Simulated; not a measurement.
# Energy along a hop: V_Be in Be₂C

A Be vacancy in Be₂C (Fm3̄m), in a supercell of 108 atoms with charge −2. A path for a Be atom between two relaxed sites was found by the nudged elastic band method with three images, the highest of which climbs to the saddle (PBEsol). Points are images; the line only guides the eye.

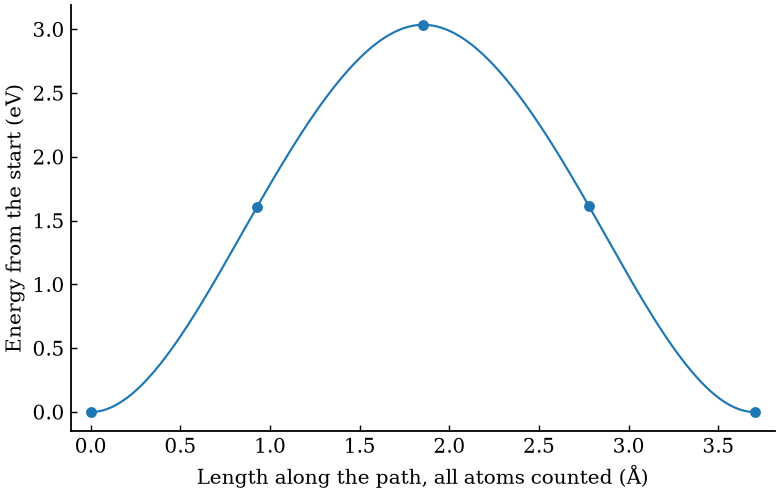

The barrier is 3.04 eV, the same both ways to within 0.01 eV. At the highest image the moving Be atom is 1.80 Å from its nearest neighbour, a C atom, against 1.81 Å at the start. With an assumed attempt frequency of 10¹³ per second, that means practically no hops at 500 K. Charged cells stand in a uniform background. Whether Be₂C takes this structure at room conditions isn't tested here.

Values given without a source come from calculations.

Measured cost: 3.1 min on 4 threads of Arm Neoverse V2, shared host (nudged elastic band, PBEsol, Be71C36, 107 atoms, charge -2, k-mesh 1×1×1, cutoff 420 eV).
